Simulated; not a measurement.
# Complex band structure of LiHO

LiHO (space group Aem2, No. 39); a = 4.556 Å, b = 5.046 Å and c = 5.027 Å. The states were computed for this cell by PBE. Shown are waves along the normal of the (001) plane, without any component across it: on the right those that travel, on the left how fast the others decay. Energies count from the highest filled level.

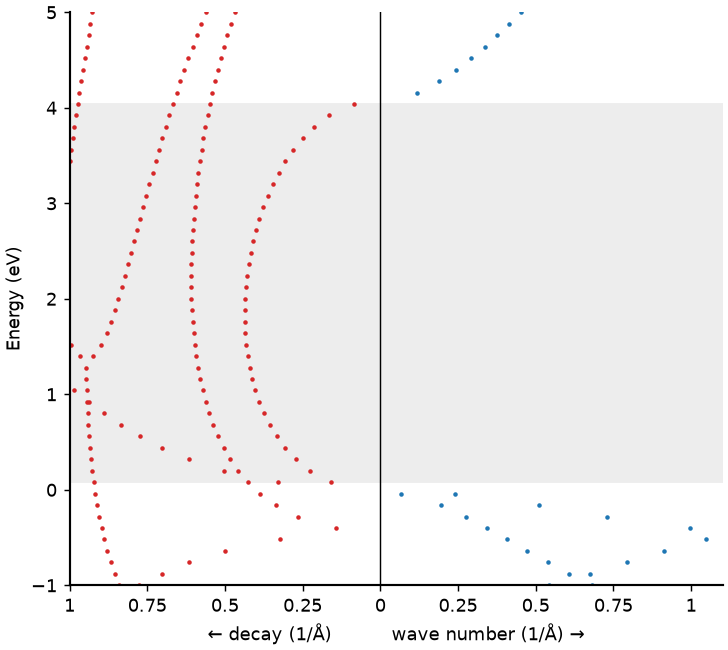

In the shaded range no wave travels along this direction; there every state dies off. The slowest one falls off by a factor e over 2.3 Å where it decays the fastest, 1.8 eV above the lower edge of that range. The chance to tunnel goes with the square of the amplitude: a layer 2.0 nm thick passes of the order of exp(−2 × 0.44 × 20) = 3 × 10⁻⁸ of the waves at that energy. PBE makes the gap too small as a rule, and with it the decay. The structure is taken as given: this run doesn't tell whether it is the form that the compound takes at room conditions.

Cost of the run (SCF and transmission, PBE, LiHO, 6 atoms, k-mesh 5×9×9, cutoff 420 eV): 38 s of wall time on 2 threads of Arm Neoverse N1, shared host.
